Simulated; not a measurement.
## TiBrO (Pmmn): from the cell to its phonons

Task: relax TiBrO (Pmmn), then find its harmonic phonons.

Program: an electronic-structure code. Level of theory: DFT PBEsol, scalar-relativistic, plane waves, PAW. Results are calculated unless marked as measured.

**Measured values to reproduce.**

“Symmetry disquisition on the TiOX phase diagram” (2007, arxiv:0704.0170) reports for TiOBr, high-temperature orthorhombic, by polarised Raman, 532 nm (single crystal, chemical vapour transport, 100 K): Raman mode (Ag mode 1 (mainly Br motion along c)) 142.7 cm⁻¹; Raman mode (Ag mode 2 (mainly Ti motion along c)) 329.8 cm⁻¹; Raman mode (Ag mode 3 (mainly O motion along c)) 389.9 cm⁻¹.

**1. Set-up**

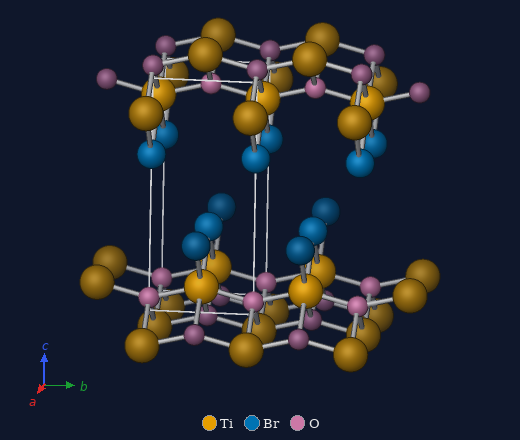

The cell as given, slightly off an axis (titanium orange, bromine blue, oxygen pink). 1×2×1 cells are drawn. Some periodic images of atoms are drawn too.

**2. Rough relaxation**

The start is far from rest, so a relaxation with loose tolerances brings it close first.

Input file input.yaml:

```yaml
crystal:
  lattice:
    - [3.487, 0.0, 0.0]
    - [0.0, 3.787, 0.0]
    - [0.0, 0.0, 8.529]
  atoms:
    - { symbol: Ti, position: [0.0, 0.5, 0.1108] }
    - { symbol: Ti, position: [0.5, 0.0, 0.8892] }
    - { symbol: Br, position: [0.5, 0.5, 0.328] }
    - { symbol: Br, position: [0.0, 0.0, 0.672] }
    - { symbol: O, position: [0.5, 0.5, 0.945] }
    - { symbol: O, position: [0.0, 0.0, 0.055] }
kpoints:
  mp_grid: { grid: [6, 6, 4] }
hamiltonian:
  xc: pbesol
scf:
  occupations: { method: gaussian, width: 0.1 }
output:
  forces: true
  stress: true
  eigenvalues: true
relax:
  adjacent_minimum: "off"
  f_tol: 0.05
  max_steps: 80
  cell: { stress_tol: 0.5 }
```

Launch:

```console
$ dft run input.yaml --threads 16 --pin off --max-ram 61440MiB --backend cuda --events-out ev --progress --plain --runs-dir out
```

Numbers of over 12 decimals in the logs are rounded to 6 here.

What it wrote:

```text
The last accepted step is kept in <dir> (removed where the run ends without a failure and the disk answers)
Engine: dft, aarch64-unknown-linux-gnu
Pseudopotentials: kind: paw
Pseudopotential: Ti, paw, valence charge 12, recommended cutoff 420 eV (normal), Ti.paw
Pseudopotential: Br, paw, valence charge 7, recommended cutoff 420 eV (normal), Br.paw
Pseudopotential: O, paw, valence charge 6, recommended cutoff 420 eV (normal), O.paw
Functional definition: PBEsol
  exchange = pbesol_x
  correlation = pbesol_c
[...]
F+E_penalty+E_count = -11550.58564542 eV   max|allowed force component| = 2.062e-2 eV/Å   (the final SCF, on the basis selected at the relaxed cell)
  cell:  # Å, volume = 109.0354 Å³
    - [3.328142, 0.0, 0.0]
    - [0.0, 3.969727, 0.0]
    - [0.0, 0.0, 8.252869]
  atoms:
    - { symbol: Ti, position: [0, 0.500000, 0.078170] }
    - { symbol: Ti, position: [0.5, 0.0, 0.921830] }
    - { symbol: Br, position: [0.5, 0.500000, 0.312512] }
    - { symbol: Br, position: [0, 0.0, 0.687488] }
    - { symbol: O, position: [0.5, 0.500000, 0.930048] }
    - { symbol: O, position: [0, 0.0, 0.069952] }
[key lines of the parts left out:]
P = ⅓ Tr σ = 0.1091 GPa (1.091 kbar)
```

Run time: 6 s. Hardware: 1 × NVIDIA GB200 with 16 threads of Arm Neoverse V2, shared host; peak memory 1.1 GiB; 16 s of CPU time.

This run has no spin polarisation, although Ti can carry a moment.

Step by step:

```
step  energy less that of the first step (eV)  largest force component (eV/Å)  pressure (GPa)  volume (Å³)
   1                                   0.0000                          0.7147           -4.02       112.63
   2                                  -0.1915                          0.5464           -0.42       108.26
   3                                  -0.3231                          0.7891            1.60       108.21
   4                                  -0.4305                          0.2297            2.96       111.14
   5                                  -0.6100                          0.2302            0.33       113.87
   6                                  -0.6153                          0.0523           -0.05       113.88
   7                                  -0.6190                          0.0549           -0.26       112.67
   8                                  -0.6218                          0.0226           -0.13       111.83
   9                                  -0.6274                          0.0204            0.12       109.04
  10                                  -0.6274                          0.0206            0.11       109.04
```

The log counts 1 steps on a newly chosen plane-wave basis, not all of them marked here; energy and pressure can jump at such steps.

Forces are held to the 8 operations that the run works with; a distortion that breaks them can't arise in this run.

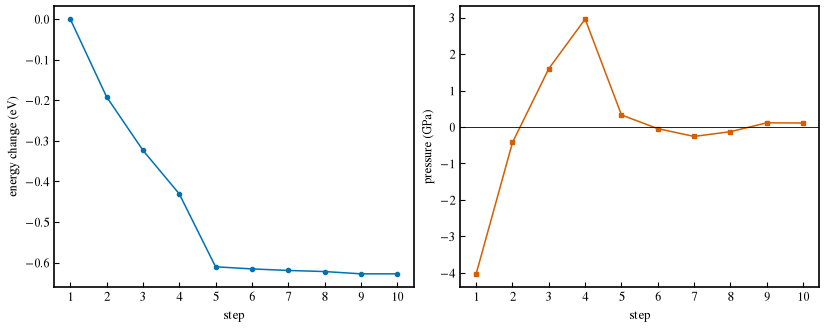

Energy and pressure along the relaxation.

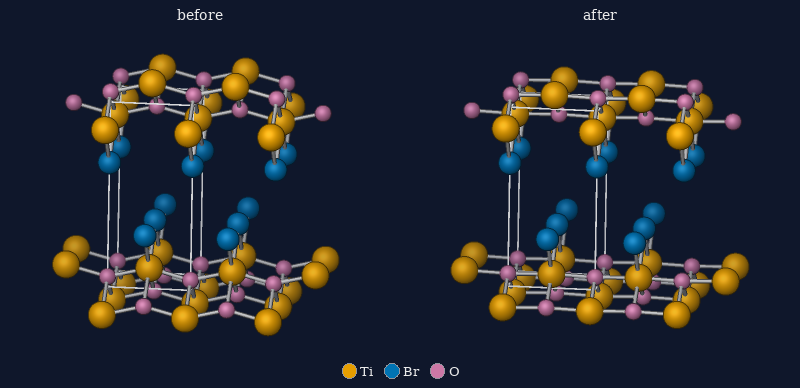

Before and after, at one scale.

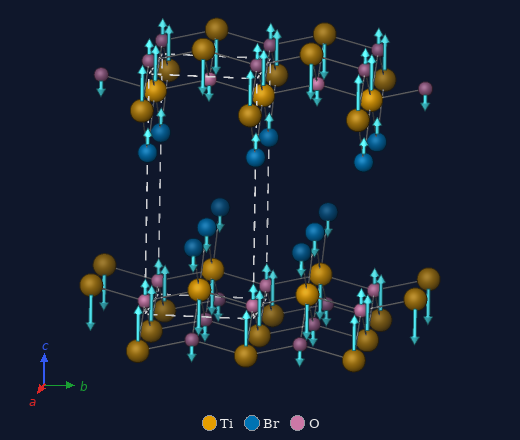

Displacements in the relaxation, exaggerated, measured against the changing cell; the longest in the cell stands for 0.27 Å. 1×2×1 cells are drawn. Some periodic images of atoms are drawn too.

```
conventional cell, symmetrised  before  after  change
                         a (Å)   3.487  3.328  -4.6 %
                         b (Å)   3.787  3.970  +4.8 %
                         c (Å)   8.529  8.253  -3.2 %
              volume (Å³/atom)   18.77  18.17  -3.2 %
```

The atoms that moved most (Å, as changes of fractional coordinates times the final cell):

```
atom     dx     dy      dz  length
 Ti2  0.000  0.000   0.269   0.269
 Ti1  0.000  0.000  -0.269   0.269
 Br3  0.000  0.000  -0.128   0.128
 Br4  0.000  0.000   0.128   0.128
  O5  0.000  0.000  -0.123   0.123
  O6  0.000  0.000   0.123   0.123
```

This step gave:

- pressure: 0.1091 GPa
- volume per atom: 18.17 Å³
- gap on the k-mesh: 0 eV

In this step the volume went from 18.77 to 18.17 Å³/atom.

**3. Bringing the structure to rest**

The cell and atoms are relaxed, since residual forces and stress would shift the frequencies.

Input file input.yaml:

```yaml
crystal:
  lattice:
    - [3.3281421778, 0.0, 0.0]
    - [0.0, 3.9697274983, 0.0]
    - [0.0, 0.0, 8.2528691389]
  atoms:
    - { symbol: Ti, position: [0.0, 0.5, 0.0781698586] }
    - { symbol: Ti, position: [0.5, 0.0, 0.9218301414] }
    - { symbol: Br, position: [0.5, 0.5, 0.312512464] }
    - { symbol: Br, position: [0.0, 0.0, 0.687487536] }
    - { symbol: O, position: [0.5, 0.5, 0.9300481257] }
    - { symbol: O, position: [0.0, 0.0, 0.0699518743] }
kpoints:
  mp_grid: { grid: [10, 8, 4] }
hamiltonian:
  xc: pbesol
scf:
  occupations: { method: gaussian, width: 0.1 }
output:
  forces: true
  stress: true
  eigenvalues: true
relax:
  adjacent_minimum: "off"
  f_tol: 0.005
  max_steps: 80
  cell: { stress_tol: 0.05 }
```

What it wrote:

```text
[...]
GPU FFT provider: cuFFT
GPU libraries: cuBLAS 13.8.1, cuFFT 12.4.0, cuSOLVER 12.3.2
[...]
Crystal: 6 atoms, lattice volume = 109.035 Å³
Basis set: ecut = 420 eV, 2149 PW (Γ), exchange–correlation on 48×54×120 points (8 copies of the dense FFT grid, shifted against one another)
[...]
cell:  # Å, volume = 109.7669 Å³
    - [3.343573, 0, 1.2604388246244896e-18]
    - [0, 4.024027, 0]
    - [3.1255385501862855e-18, 0, 8.158300]
  atoms:
    - { symbol: Ti, position: [7.749819150943149e-19, 0.5, 0.072540] }
    - { symbol: Ti, position: [0.5, 0, 0.927460] }
    - { symbol: Br, position: [0.5, 0.5, 0.312459] }
    - { symbol: Br, position: [0, 0, 0.687541] }
    - { symbol: O, position: [0.5, 0.5, 0.933651] }
    - { symbol: O, position: [4.960037982821492e-19, 0, 0.066349] }
[key lines of the parts left out:]
SCF converged after 6 iterations
Free energy (F): -11550.578057 eV
Fermi energy:    7.765568 eV
P = ⅓ Tr σ = 0.0317 GPa (0.317 kbar)
```

The job ended after 6.8 s (1 × NVIDIA GB200 with 16 threads; peak memory 1.1 GiB; 22 s of CPU time).

Step by step:

```
step  energy less that of the first step (eV)  largest force component (eV/Å)  pressure (GPa)  volume (Å³)
   1                                   0.0000                          0.2468            0.21       109.04
   2                                  -0.0076                          0.2133           -0.12       109.18
   3                                   0.0989                          1.0478           -0.69       111.16
   4                                  -0.0283                          0.1176           -0.52       109.74
   5                                  -0.0285                          0.1712            0.69       109.10
   6                                  -0.0313                          0.0073           -0.09       109.76
   7                                  -0.0315                          0.0030            0.06       109.64
   8                                  -0.0313                          0.0032            0.01       109.77
  9*                                  -0.0325                          0.0031            0.03       109.77
```

Relaxation steps marked * repeat the geometry before them on a plane-wave basis chosen anew for their cell, so energy and pressure can jump there. Relaxation steps 3, 5 were tried and not accepted.

The run keeps the 8 symmetry operations that it works with, so distortions that break them were not tested.

```
conventional cell, symmetrised  before  after  change
                         a (Å)   3.328  3.344  +0.5 %
                         b (Å)   3.970  4.024  +1.4 %
                         c (Å)   8.253  8.158  -1.1 %
              volume (Å³/atom)   18.17  18.29  +0.7 %
```

The atoms that moved most (Å, as changes of fractional coordinates times the final cell):

```
atom     dx     dy      dz  length
 Ti2  0.000  0.000   0.046   0.046
 Ti1  0.000  0.000  -0.046   0.046
  O5  0.000  0.000   0.029   0.029
  O6  0.000  0.000  -0.029   0.029
```

The relaxed structure:

```xyz
6
Lattice="3.3436 0.0000 0.0000 0.0000 4.0240 0.0000 0.0000 0.0000 8.1583" Properties=species:S:1:pos:R:3 pbc="T T T"
Ti    0.0000    2.0120    0.5918
Ti    1.6718    0.0000    7.5665
Br    1.6718    2.0120    2.5491
Br    0.0000    0.0000    5.6092
O     1.6718    2.0120    7.6170
O     0.0000    0.0000    0.5413
```

Numbers from this step:

```yaml
pressure: 0.03173 GPa
volume_per_atom: 18.29 Å³
```

In this step the volume went from 18.17 to 18.29 Å³/atom.

**4. Tight relaxation**

Phonons need a cell at rest on their own settings, so the relaxation is repeated with tight tolerances on forces and stress, using the mesh and the filling of the phonon run that follows.

Input file input.yaml:

```yaml
crystal:
  lattice:
    - [3.3435731001, 0.0, 0.0]
    - [0.0, 4.0240270019, 0.0]
    - [0.0, 0.0, 8.1583000363]
  atoms:
    - { symbol: Ti, position: [0.0, 0.5, 0.0725398605] }
    - { symbol: Ti, position: [0.5, 0.0, 0.9274601395] }
    - { symbol: Br, position: [0.5, 0.5, 0.3124593792] }
    - { symbol: Br, position: [0.0, 0.0, 0.6875406208] }
    - { symbol: O, position: [0.5, 0.5, 0.9336514361] }
    - { symbol: O, position: [0.0, 0.0, 0.0663485639] }
kpoints:
  mp_grid: { grid: [10, 8, 4] }
hamiltonian:
  xc: pbesol
scf:
  occupations: { method: methfessel_paxton, width: 0.15 }
output:
  forces: true
  stress: true
  eigenvalues: true
relax:
  adjacent_minimum: "off"
  f_tol: 0.001
  max_steps: 60
  cell: { stress_tol: 0.01 }
```

What it wrote:

```text
[...]
GPU FFT provider: cuFFT
GPU libraries: cuBLAS 13.8.1, cuFFT 12.4.0, cuSOLVER 12.3.2
[...]
Crystal: 6 atoms, lattice volume = 109.767 Å³
Basis set: ecut = 420 eV, 2145 PW (Γ), exchange–correlation on 48×54×120 points (8 copies of the dense FFT grid, shifted against one another)
[...]
cell:  # Å, volume = 109.7727 Å³
    - [3.344471, 0, 0]
    - [0, 4.025974, 0]
    - [0, 0, 8.152595]
  atoms:
    - { symbol: Ti, position: [0, 0.5, 0.072308] }
    - { symbol: Ti, position: [0.5, 0, 0.927692] }
    - { symbol: Br, position: [0.5, 0.5, 0.312499] }
    - { symbol: Br, position: [0.0, 0, 0.687501] }
    - { symbol: O, position: [0.5, 0.5, 0.933657] }
    - { symbol: O, position: [0, 0, 0.066343] }
[key lines of the parts left out:]
SCF converged after 6 iterations
Free energy (F): -11550.572042 eV
Fermi energy:    7.769419 eV
P = ⅓ Tr σ = -0.0003 GPa (-0.003 kbar)
```

It took 6 s on 1 × NVIDIA GB200 with 16 threads; peak memory 1.1 GiB; 20 s of CPU time.

Little changed from the start: no atom moved by 0.005 Å and no cell edge by 0.1 %.

Numbers from this step:

```yaml
pressure: -2.68e-4 GPa
volume_per_atom: 18.30 Å³
```

The largest force component left is 0.27 meV/Å and the pressure is 0.000 GPa, within the tolerances set. The cell now holds 18.30 Å³/atom.

**5. Linear response at the zone centre**

The zone centre is the only wavevector solved here; it holds the modes that light can see, as far as symmetry allows. No field response is asked, since the mesh shows no gap.

Input file input.yaml:

```yaml
crystal:
  lattice:
    - [3.3444709971, 0.0, 0.0]
    - [0.0, 4.0259737276, 0.0]
    - [0.0, 0.0, 8.1525945742]
  atoms:
    - { symbol: Ti, position: [0.0, 0.5, 0.0723077524] }
    - { symbol: Ti, position: [0.5, 0.0, 0.9276922476] }
    - { symbol: Br, position: [0.5, 0.5, 0.3124993922] }
    - { symbol: Br, position: [0.0, 0.0, 0.6875006078] }
    - { symbol: O, position: [0.5, 0.5, 0.9336574163] }
    - { symbol: O, position: [0.0, 0.0, 0.0663425837] }
kpoints:
  mp_grid: { grid: [10, 8, 4] }
hamiltonian:
  xc: pbesol
scf:
  occupations: { method: methfessel_paxton, width: 0.15 }
output:
  eigenvalues: true
phonons:
  method: dfpt
```

What it wrote:

```text
zone centre: on kpoints.mp_grid the ground state, and the responses unless they are solved on pairs of k-points, stand on 90 of the mesh's 320 k-points, reduced under 4 symmetry operations, with k and −k counted as one. Each operation leaves every solved displacement unchanged or reverses it
[...]
GPU FFT provider: cuFFT
GPU libraries: cuBLAS 13.8.1, cuFFT 12.4.0, cuSOLVER 12.3.2
[...]
Crystal: 6 atoms, lattice volume = 109.773 Å³
Basis set: ecut = 420 eV, 2145 PW (Γ), exchange–correlation on 48×60×120 points (8 copies of the dense FFT grid, shifted against one another)
Bands: 31, of which v1, the nominal top of the filled ones, is band 25 counted from 1 (24 counted from 0)
Symmetry: 8 space group operations
k-points: 90 of 320 (irreducible under 4 space group operations, time reversal used)
[...]
GPU buffer pool allocated for 43200 grid points (all kernels)
[...]
SCF iter   1: F=—  HF=-11550.611712 eV  |F-HF|=—  |Δ(HF+E_count)|=         —  Δρ=1.25e-2  dr2=1.51e-1  ethr=1.77e-3  ⟨swp⟩=6.5  Hψ=12800  notcnv=0
[...]
SCF iter  10: F=-11550.572042 eV  HF=-11550.572042 eV  |F-HF|=3.64e-12  |Δ(HF+E_count)|=  5.64e-11  S|Δr|=    0.00e0  Δρ=7.85e-8  dr2=3.45e-12  ethr=1.00e-12  ⟨swp⟩=7.8  Hψ=17611  notcnv=0
SCF 1 converged in 10 iterations: F = -11550.572042 eV  dr2 = 3.45e-12
[...]
NSCF: frozen V_eff on 90 k-points, pencils in batches of 32, up to order 124
[...]
NSCF: frozen V_eff on 90 k-points
[...]
DFPT response loops at q = (0, 0, 0) (fractional): preconditioner auto → Kerker (q_TF=auto, 2.393 Å⁻¹) (partly filled bands, converged f_vac=0.107); β = 1.00, the filter's whole step (`scf.mixing.beta` (0.50) is not read by the response loops under this deck's `scf.mixing.preconditioner`; to damp them name `kerker` or `kerker_dos`, under which they read `scf.mixing.beta`, and type it under 1.00, their step now; both keys bind the ground state too); Anderson in place of MSR1; while a model of the screening serves, it and β = 1 on shorter waves in the place of filter and β
SCF converged after 10 iterations
[...]
Free energy (F): -11550.572042 eV
[...]
Internal energy: -11550.569940 eV  (E = F + TS)
E sigma→0 (E₀):  -11550.571516 eV
Entropy (-TS):   -0.002102 eV (-0.350 meV/atom)
Fermi energy:    7.769419 eV
[...]
--- Band table (eV; the first three rows and the last of 90) ---
  k-point 0: bands = [... 21 lower, 4.9288, 5.2751, 5.7611, 6.5907, 7.6837, 8.2491, 8.5074, 8.6521, ... 2 higher]
  k-point 1: bands = [... 21 lower, 4.9383, 5.3229, 5.7065, 6.5908, 7.6905, 8.2695, 8.4640, 8.6629, ... 2 higher]
  k-point 2: bands = [... 21 lower, 4.9482, 5.3902, 5.6325, 6.5908, 7.6973, 8.3053, 8.4052, 8.6709, ... 2 higher]
  k-point 89: bands = [... 21 lower, 3.7182, 4.6502, 4.6502, 8.3776, 8.3776, 8.7955, 8.7955, 9.1860, ... 2 higher]
--- Phonons (Γ-DFPT): 9 representative perturbations + reference (Σ response iterations 44) ---
  ASR residual: 1.225e-4 → 0.000e0 eV/Å²; symmetrization residual: 4.800e-10 eV/Å²
  ASR residual per site (eV/Å²): 6.15e-5 6.15e-5 4.18e-5 4.18e-5 1.23e-4 1.23e-4
  Γ frequencies (cm⁻¹): 0.00 0.00 0.00 66.79 97.13 101.16 132.91 145.80 192.74 225.02 259.95 309.51 414.94 471.72 475.15 490.74 538.98 562.46
  non-analytic LO–TO correction: not included (Born effective charges unavailable; polar crystals: no LO–TO splitting at Γ)
```

Run time: 4.9 s. Hardware: 1 × NVIDIA GB200 with 16 threads; peak memory 3.3 GiB; 15 s of CPU time.

Reading the cycles: dr2 is the Hartree energy of the density residual (eV), the measure of convergence; HF is the Harris–Foulkes estimate of the energy, which meets the free energy F at convergence.

This step gave:

* sum-rule residual before enforcement: 1.23e-4 eV/Å²
* point group: mmm
* highest optical mode at the zone centre (no LO-TO term): 562.5 cm⁻¹
* lowest optical zone-centre mode: 66.79 cm⁻¹

Patterns of degenerate modes are one choice out of their space. The modes at Γ (shares of kinetic energy by element, %):

```
mode  frequency (cm⁻¹)  symmetry  Ti %  Br %  O %
   1               0.0  acoustic    33    56   11
   2               0.0  acoustic    33    56   11
   3               0.0  acoustic    33    56   11
   4              66.8       B3g     1    99    0
   5              97.1       B2g     3    97    0
   6             101.2       B2u    42    44   14
   7             132.9        Ag    17    82    1
   8             145.8       B3u    45    44   11
   9             192.7       B2g    86     3   11
  10             225.0       B3g    84     1   14
  11             259.9       B1u    43    44   13
  12             309.5        Ag    79    18    3
  13             414.9        Ag     4     0   96
  14             471.7       B2g    12     0   88
  15             475.1       B1u    24     0   76
  16             490.7       B3u    22     0   78
  17             539.0       B2u    25     0   75
  18             562.5       B3g    15     0   85
```

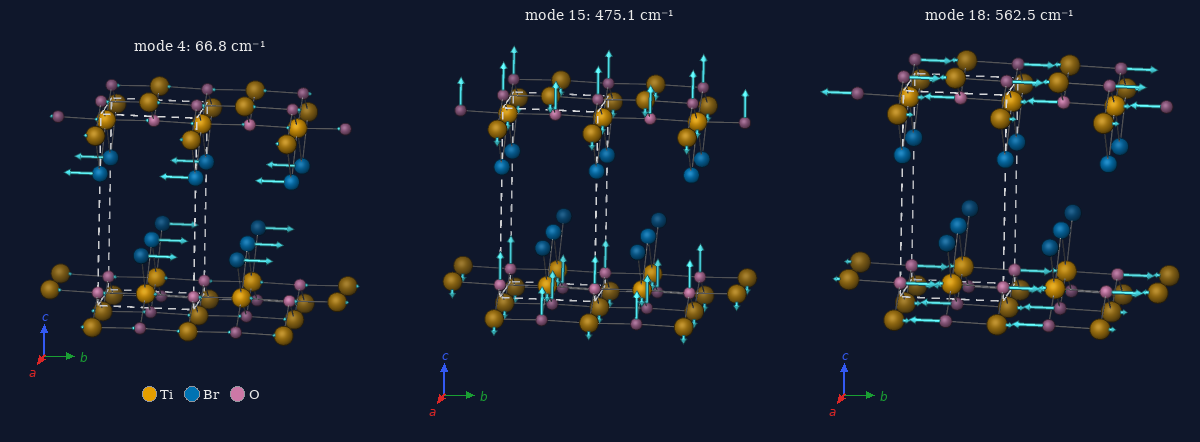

Displacement patterns of modes 4, 15 and 18 at Γ; arrows are exaggerated. 1×2×1 cells are drawn. Some periodic images of atoms are drawn too.

Before it was imposed, the acoustic sum rule was missed by 1.2e-4 eV/Å². Small misses are needed for a sound result but don't prove that mesh and cutoff are converged. The lowest optical mode is real, 66.8 cm⁻¹.

**6. Summary of results**

| Item | Value |
| --- | --- |
| space group after relaxation (within 0.01 Å) | Pmmn |
| volume per atom | 18.3 Å³ |
| electronic character | no gap on this mesh |
| highest optical mode at the zone centre (no LO-TO term) | 562 cm⁻¹ |
| lowest optical zone-centre mode | 66.8 cm⁻¹ |
| imaginary modes at Γ (the only wavevector solved) | none |

The structure is stable against zone-centre distortions, since no mode there is imaginary; other wavevectors were not solved, so zone-boundary instabilities are untested. The optical modes at Γ span 67 to 562 cm⁻¹. No dispersion was computed. The highest mode in this list at Γ, 562.5 cm⁻¹, is mostly motion of O (85 % of the kinetic energy). With no gap, or one that is small against the smearing, the frequencies hang on the k mesh and the smearing, most of all near Kohn anomalies. These are harmonic frequencies at zero temperature: anharmonic shifts, linewidths and thermal expansion are left out.

Comparison with the measured values:

```
                                        quantity  measured   PBEsol, PAW
Raman mode, Ag mode 1 (mainly Br motion … (cm⁻¹)     142.7  133 (-6.9 %)
Raman mode, Ag mode 2 (mainly Ti motion … (cm⁻¹)     329.8  310 (-6.2 %)
 Raman mode, Ag mode 3 (mainly O motion … (cm⁻¹)     389.9  415 (+6.4 %)
```

Measured values from arxiv:0704.0170 (2007).

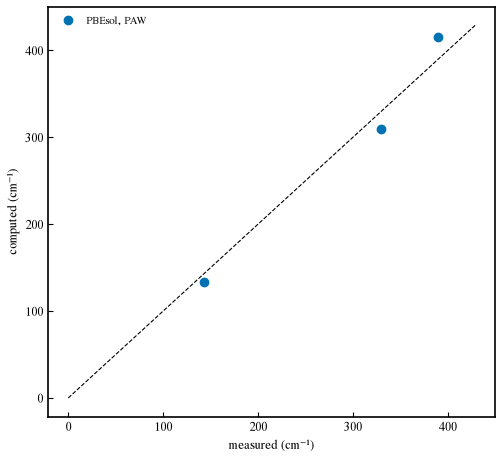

Computed against measured frequencies; the dashed line marks agreement.

How well it matches: Measured modes were matched to the nearest mode of that symmetry; at PBEsol, PAW, 3 of them have a partner, and the computed frequencies miss them by 6.5 % on average (mean signed -2.2 %). The magnetic state of these runs (no moments) need not be that of the sample, so the match is not graded. Zero-point motion and thermal expansion (measured at up to 100 K) are not in the computed Raman mode.

[Logs are printed without paths, hosts, clocks, repeated set-up lines and the standing remarks that a program may print on its own settings, such as how far it seeks lower states.]

[Hosts, paths, dates, database ids (printed as entryN), source tags and the programs' standing remarks are cut or masked in the printed files.]
